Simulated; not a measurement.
# C2H6BrNSi: a spread of methods and bases

Aim: run C2H6BrNSi under a spread of inputs, and see what each costs and gives.

The runs use an electronic-structure code, Gaussian basis; the settings change from run to run.

**1. The molecule**

The geometry comes from an earlier relaxation with PBE0-D4 in a triple-zeta def2 set; it is a stationary point, not always the lowest conformer.

SMILES `C[Si]1(Br)CN1`, 11 atoms, charge 0, spin multiplicity 1.

Atoms are counted from 1 here; the program's logs count them from 0.

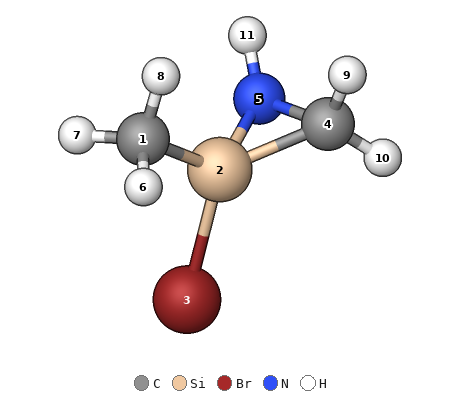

The structure; carbon grey, silicon light orange, bromine red, nitrogen blue, hydrogen white; atoms are numbered from 1 in the order of the file.

**2. B3LYP5/def2-TZVP**

Set apart from the defaults: a grid of angular degree 47.

in.yaml

```yaml
crystal:
  periodic: [false, false, false]
  atoms:
    - {symbol: C, position_ang: [-1.091657, -0.989265, 0.831525]}
    - {symbol: Si, position_ang: [0.489599, -0.208053, 0.268211]}
    - {symbol: Br, position_ang: [2.178850, -1.012950, 1.447428]}
    - {symbol: C, position_ang: [0.563070, 1.413921, -0.557559]}
    - {symbol: N, position_ang: [0.826063, 0.162459, -1.351456]}
    - {symbol: H, position_ang: [-1.244301, -0.824627, 1.899819]}
    - {symbol: H, position_ang: [-1.068965, -2.066816, 0.655011]}
    - {symbol: H, position_ang: [-1.930999, -0.557906, 0.281752]}
    - {symbol: H, position_ang: [-0.376814, 1.932032, -0.753179]}
    - {symbol: H, position_ang: [1.412195, 2.090738, -0.500465]}
    - {symbol: H, position_ang: [0.308459, 0.003569, -2.200587]}
basis:
  gaussian: {orbitals: def2-TZVP, final_grid: {core_spheres: 20, valence_spheres: 16, degree: 47}}
hamiltonian: {xc: {name: B3LYP5}}
```

On the command line:

```bash
> dft run in.yaml --threads 4 --pin off --events-out ev --progress --plain --max-ram 10444MiB
```

What it wrote:

```text
Functional definition: B3LYP5
  name "B3LYP5"
  cite "Stephens, Devlin, Chabalowski & Frisch, J. Phys. Chem. 98, 11623 (1994) doi:10.1021/j100096a001"
  cite "Becke, Phys. Rev. A 38, 3098 (1988) doi:10.1103/PhysRevA.38.3098"
  cite "Lee, Yang & Parr, Phys. Rev. B 37, 785 (1988) doi:10.1103/PhysRevB.37.785"
  cite "Vosko, Wilk & Nusair, Can. J. Phys. 58, 1200 (1980) doi:10.1139/p80-159"
  parameter a0 = 0.2
  parameter ax = 0.72
  parameter ac = 0.81
  exchange = (1 - a0 - ax)*slater_x + ax*b88_x + a0*exact_x
  correlation = (1 - ac)*vwn5_c + ac*lyp_c
1453 factors; their error is unknown
mean field evaluation 1: about -81566.6322 eV, gradient 8.4e1 eV
mean field evaluation 2: about -81537.5881 eV, gradient 1.3e2 eV
mean field evaluation 4: about -81581.4622 eV, gradient 1.0e1 eV
mean field evaluation 8: about -81581.6827 eV, gradient 1.8e-1 eV
mean field evaluation 16: about -81582.0374 eV, gradient 5.1e-4 eV
mean field -81582.03736197 eV, -2998.0845747615 hartree, gradient 7.8e-5 eV, S^2 0.000000; 0 other end points of the search recorded, 0 dependent functions left out
reference -81582.03763822 eV, -2998.0845849133 hartree; 37, 37 occupied and 177, 177 virtual orbitals, 1453 factors
Total energy: -81582.03763822 eV, -2998.0845849133 hartree
```

It took 4.8 s on 4 threads of Arm Neoverse V1, shared host; peak memory 0.54 GiB.

**3. B3LYP/x2c-TZVPPall**

Set apart from the defaults: D3(BJ) dispersion, high accuracy.

in.yaml, as its differences from that of step 2:

```diff
@@ -15,3 +15,5 @@
 basis:
-  gaussian: {orbitals: def2-TZVP, final_grid: {core_spheres: 20, valence_spheres: 16, degree: 47}}
-hamiltonian: {xc: {name: B3LYP5}}
+  gaussian: {orbitals: x2c-TZVPPall}
+hamiltonian: {xc: {name: B3LYP}, dispersion: d3bj}
+accuracy: high
+output: {forces: true}
```

Same command.

What it wrote:

```text
Functional definition: B3LYP
  name "B3LYP"
  cite "Stephens, Devlin, Chabalowski & Frisch, J. Phys. Chem. 98, 11623 (1994) doi:10.1021/j100096a001"
  cite "Becke, Phys. Rev. A 38, 3098 (1988) doi:10.1103/PhysRevA.38.3098"
  cite "Lee, Yang & Parr, Phys. Rev. B 37, 785 (1988) doi:10.1103/PhysRevB.37.785"
  cite "Vosko, Wilk & Nusair, Can. J. Phys. 58, 1200 (1980) doi:10.1139/p80-159"
  parameter a0 = 0.2
  parameter ax = 0.72
  parameter ac = 0.81
  exchange = (1 - a0 - ax)*slater_x + ax*b88_x + a0*exact_x
  correlation = (1 - ac)*vwn_rpa_c + ac*lyp_c
4558 factors; integrals over basis functions are off by at most 3.6e-8 eV
mean field evaluation 1: about -82467.0671 eV, gradient 8.4e1 eV
mean field evaluation 2: about -82437.9379 eV, gradient 1.3e2 eV
mean field evaluation 4: about -82481.8879 eV, gradient 1.0e1 eV
mean field evaluation 8: about -82482.2379 eV, gradient 1.1e0 eV
mean field evaluation 16: about -82482.2400 eV, gradient 1.2e-4 eV
mean field -82482.23997096 eV, -3031.1664104626 hartree, gradient 2.0e-8 eV, S^2 0.000000; 0 other end points of the search recorded, 0 dependent functions left out
the calculation of the forces begins
reference -82482.24001684 eV, -3031.1664121485 hartree; 37, 37 occupied and 230, 230 virtual orbitals, 4558 factors
Total energy: -82482.73317749 eV, -3031.1845354681 hartree
Relativity: scalar
Atom 0 at    -1.091657    -0.989265     0.831525 Å, force    -0.107144    -0.047676     0.034187 eV/Å
Atom 1 at     0.489599    -0.208053     0.268211 Å, force    -0.038739     0.009931     0.000523 eV/Å
Atom 2 at     2.178850    -1.012950     1.447428 Å, force     0.133980    -0.068566     0.100548 eV/Å
Atom 3 at     0.563070     1.413921    -0.557559 Å, force    -0.057314     0.375492     0.124470 eV/Å
Atom 4 at     0.826063     0.162459    -1.351456 Å, force     0.029928    -0.224531    -0.235841 eV/Å
Atom 5 at    -1.244301    -0.824627     1.899819 Å, force    -0.002105    -0.017699    -0.063565 eV/Å
Atom 6 at    -1.068965    -2.066816     0.655011 Å, force    -0.012928     0.061531     0.014525 eV/Å
Atom 7 at    -1.930999    -0.557906     0.281752 Å, force     0.036936    -0.032777     0.036286 eV/Å
Atom 8 at    -0.376814     1.932032    -0.753179 Å, force     0.075260    -0.018315     0.002849 eV/Å
Atom 9 at     1.412195     2.090738    -0.500465 Å, force    -0.069959    -0.035498    -0.008852 eV/Å
Atom 10 at     0.308459     0.003569    -2.200587 Å, force     0.012086    -0.001892    -0.005129 eV/Å
Dipole moment:    -0.559407     0.007085    -0.063405 e Å
```

Run time: 31 s. Hardware: 4 threads of Arm Neoverse V1, shared host; peak memory 2.2 GiB.

Largest force 0.400 eV/Å, dipole 2.70 D.

**4. RPBE/6-31G***

Options: D3(BJ) dispersion.

in.yaml, as its differences from that of step 3:

```diff
@@ -15,5 +15,3 @@
 basis:
-  gaussian: {orbitals: x2c-TZVPPall}
-hamiltonian: {xc: {name: B3LYP}, dispersion: d3bj}
-accuracy: high
-output: {forces: true}
+  gaussian: {orbitals: "6-31G*"}
+hamiltonian: {xc: {name: RPBE}, dispersion: d3bj}
```

Launched as before.

What it wrote:

```text
Functional definition: RPBE
  name "RPBE"
  cite "Hammer, Hansen & Nørskov, Phys. Rev. B 59, 7413 (1999) doi:10.1103/PhysRevB.59.7413"
  cite "Perdew, Burke & Ernzerhof, Phys. Rev. Lett. 77, 3865 (1996) doi:10.1103/PhysRevLett.77.3865"
  parameter kappa = 0.804
  parameter beta = 0.06672455060314922
  exchange = rpbe_x(kappa = kappa, mu = beta*pi^2/3)
  correlation = pbe_c(beta = beta)
1334 factors; their error is unknown
mean field evaluation 1: about -81559.8079 eV, gradient 7.6e1 eV
mean field evaluation 2: about -81506.3215 eV, gradient 1.5e2 eV
mean field evaluation 4: about -81572.7817 eV, gradient 1.1e1 eV
mean field evaluation 8: about -81573.0412 eV, gradient 1.7e-1 eV
mean field evaluation 16: about -81572.9529 eV, gradient 2.9e-4 eV
mean field -81572.95287014 eV, -2997.7507258442 hartree, gradient 3.2e-5 eV, S^2 0.000000; 0 other end points of the search recorded, 0 dependent functions left out
reference -81572.95289916 eV, -2997.7507269109 hartree; 37, 37 occupied and 74, 74 virtual orbitals, 1334 factors
Total energy: -81574.56768813 eV, -2997.8100693108 hartree
```

Run time: 1.2 s. Hardware: 4 threads of Arm Neoverse V1, shared host.

**5. B3LYP5/aug-pcseg-2**

Options: the search for lower states set to light.

in.yaml, as its differences from that of step 4:

```diff
@@ -15,3 +15,4 @@
 basis:
-  gaussian: {orbitals: "6-31G*"}
-hamiltonian: {xc: {name: RPBE}, dispersion: d3bj}
+  gaussian: {orbitals: aug-pcseg-2}
+hamiltonian: {xc: {name: B3LYP5}}
+scf: {lower_state_search: light}
```

Launched as before.

What it wrote:

```text
Functional definition: B3LYP5
  name "B3LYP5"
  cite "Stephens, Devlin, Chabalowski & Frisch, J. Phys. Chem. 98, 11623 (1994) doi:10.1021/j100096a001"
  cite "Becke, Phys. Rev. A 38, 3098 (1988) doi:10.1103/PhysRevA.38.3098"
  cite "Lee, Yang & Parr, Phys. Rev. B 37, 785 (1988) doi:10.1103/PhysRevB.37.785"
  cite "Vosko, Wilk & Nusair, Can. J. Phys. 58, 1200 (1980) doi:10.1139/p80-159"
  parameter a0 = 0.2
  parameter ax = 0.72
  parameter ac = 0.81
  exchange = (1 - a0 - ax)*slater_x + ax*b88_x + a0*exact_x
  correlation = (1 - ac)*vwn5_c + ac*lyp_c
1743 factors; their error is unknown
mean field evaluation 1: about -81565.9923 eV, gradient 8.9e1 eV
mean field evaluation 2: about -81499.9046 eV, gradient 1.6e2 eV
mean field evaluation 4: about -81583.0136 eV, gradient 1.2e1 eV
mean field evaluation 8: about -81583.3541 eV, gradient 3.3e-1 eV
mean field evaluation 16: about -81583.6631 eV, gradient 2.5e-3 eV
mean field -81583.66306048 eV, -2998.1443180798 hartree, gradient 4.3e-5 eV, S^2 0.000000; 0 other end points of the search recorded, 0 dependent functions left out
reference -81583.66338917 eV, -2998.1443301586 hartree; 37, 37 occupied and 348, 348 virtual orbitals, 1743 factors
Total energy: -81583.66338917 eV, -2998.1443301586 hartree
```

Wall time 12 s (4 threads of Arm Neoverse V1, shared host); peak memory 1.2 GiB.

**6. BHLYP/def2-TZVPP**

This run has coordinates scaled by 0.96, a grid of angular degree 47, D4 dispersion, the search for lower states set to full.

in.yaml

```yaml
crystal:
  periodic: [false, false, false]
  atoms:
    - {symbol: C, position_ang: [-1.047990, -0.949694, 0.798264]}
    - {symbol: Si, position_ang: [0.470015, -0.199731, 0.257483]}
    - {symbol: Br, position_ang: [2.091696, -0.972432, 1.389531]}
    - {symbol: C, position_ang: [0.540547, 1.357364, -0.535256]}
    - {symbol: N, position_ang: [0.793020, 0.155961, -1.297398]}
    - {symbol: H, position_ang: [-1.194529, -0.791642, 1.823827]}
    - {symbol: H, position_ang: [-1.026207, -1.984143, 0.628811]}
    - {symbol: H, position_ang: [-1.853759, -0.535590, 0.270482]}
    - {symbol: H, position_ang: [-0.361741, 1.854751, -0.723052]}
    - {symbol: H, position_ang: [1.355708, 2.007108, -0.480447]}
    - {symbol: H, position_ang: [0.296121, 0.003426, -2.112564]}
basis:
  gaussian: {orbitals: def2-TZVPP, final_grid: {core_spheres: 20, valence_spheres: 16, degree: 47}}
hamiltonian: {xc: {name: BHLYP}, dispersion: d4}
scf: {lower_state_search: full}
```

The command is unchanged.

What it wrote:

```text
Functional definition: BHLYP
  name "BHLYP"
  cite "Becke, J. Chem. Phys. 98, 1372 (1993) doi:10.1063/1.464304"
  cite "Becke, Phys. Rev. A 38, 3098 (1988) doi:10.1103/PhysRevA.38.3098"
  cite "Lee, Yang & Parr, Phys. Rev. B 37, 785 (1988) doi:10.1103/PhysRevB.37.785"
  parameter a = 0.5
  exchange = (1 - a)*b88_x + a*exact_x
  correlation = lyp_c
1730 factors; their error is unknown
mean field evaluation 1: about -81575.0500 eV, gradient 6.8e1 eV
mean field evaluation 2: about -81574.4974 eV, gradient 6.8e1 eV
mean field evaluation 4: about -81584.5744 eV, gradient 2.9e0 eV
mean field evaluation 8: about -81584.5913 eV, gradient 3.2e-2 eV
mean field evaluation 16: about -81585.5336 eV, gradient 1.8e-4 eV
mean field -81585.53357527 eV, -2998.2130582304 hartree, gradient 4.8e-5 eV, S^2 0.000000; 0 other end points of the search recorded, 0 dependent functions left out
reference -81585.53376125 eV, -2998.2130650651 hartree; 37, 37 occupied and 230, 230 virtual orbitals, 1730 factors
Total energy: -81585.90108977 eV, -2998.2265641391 hartree
```

It took 7 s on 4 threads of Arm Neoverse V1, shared host; peak memory 0.69 GiB.

**7. HSE06/cc-pVTZ**

Set apart from the defaults: unrestricted orbitals, D4 dispersion, the search for lower states set to light.

in.yaml

```yaml
crystal:
  periodic: [false, false, false]
  atoms:
    - {symbol: C, position_ang: [-1.091657, -0.989265, 0.831525]}
    - {symbol: Si, position_ang: [0.489599, -0.208053, 0.268211]}
    - {symbol: Br, position_ang: [2.178850, -1.012950, 1.447428]}
    - {symbol: C, position_ang: [0.563070, 1.413921, -0.557559]}
    - {symbol: N, position_ang: [0.826063, 0.162459, -1.351456]}
    - {symbol: H, position_ang: [-1.244301, -0.824627, 1.899819]}
    - {symbol: H, position_ang: [-1.068965, -2.066816, 0.655011]}
    - {symbol: H, position_ang: [-1.930999, -0.557906, 0.281752]}
    - {symbol: H, position_ang: [-0.376814, 1.932032, -0.753179]}
    - {symbol: H, position_ang: [1.412195, 2.090738, -0.500465]}
    - {symbol: H, position_ang: [0.308459, 0.003569, -2.200587]}
basis:
  gaussian: {orbitals: cc-pVTZ}
magnetization: {spin_polarized: true, initial_magnetization: 0}
hamiltonian: {xc: {name: HSE06}, dispersion: d4}
scf: {lower_state_search: light}
```

Launched as before.

What it wrote:

```text
Functional definition: HSE06
  name "HSE06"
  cite "Heyd, Scuseria & Ernzerhof, J. Chem. Phys. 118, 8207 (2003) doi:10.1063/1.1564060"
  cite "Krukau, Vydrov, Izmaylov & Scuseria, J. Chem. Phys. 125, 224106 (2006) doi:10.1063/1.2404663"
  cite "Heyd & Scuseria, J. Chem. Phys. 120, 7274 (2004) doi:10.1063/1.1668634"
  cite "Ernzerhof & Perdew, J. Chem. Phys. 109, 3313 (1998) doi:10.1063/1.476928"
  cite "Perdew, Burke & Ernzerhof, Phys. Rev. Lett. 77, 3865 (1996) doi:10.1103/PhysRevLett.77.3865"
  parent pbe
  parameter a = 0.25
  parameter omega = 0.11/bohr
  # The whole range is PBE's own exchange, as in plane waves. The composition of these papers is wPBEh.
  exchange = pbe_x - a*pbe_x_sr(omega) + a*exact_x_sr(omega)
  correlation = pbe_c
1581 factors; their error is unknown
117 factors; integrals over basis functions are off by at most 3.8e-7 eV
mean field evaluation 1: about -81560.8529 eV, gradient 5.4e1 eV
mean field evaluation 2: about -81538.6081 eV, gradient 8.2e1 eV
mean field evaluation 4: about -81573.2366 eV, gradient 5.8e0 eV
mean field evaluation 8: about -81573.3779 eV, gradient 1.3e-1 eV
mean field evaluation 16: about -81573.6225 eV, gradient 4.9e-4 eV
mean field -81573.62246286 eV, -2997.7753329231 hartree, gradient 3.1e-5 eV, S^2 0.000000; 0 other end points of the search recorded, 0 dependent functions left out
reference -81573.62250281 eV, -2997.7753343909 hartree; 37, 37 occupied and 214, 214 virtual orbitals, 1581 factors
Total energy: -81573.84113002 eV, -2997.7833687927 hartree
```

It took 10 s on 4 threads of Arm Neoverse V1, shared host; peak memory 1.1 GiB.

⟨S²⟩ 0.000.

(Continued in part 2 of 2.)
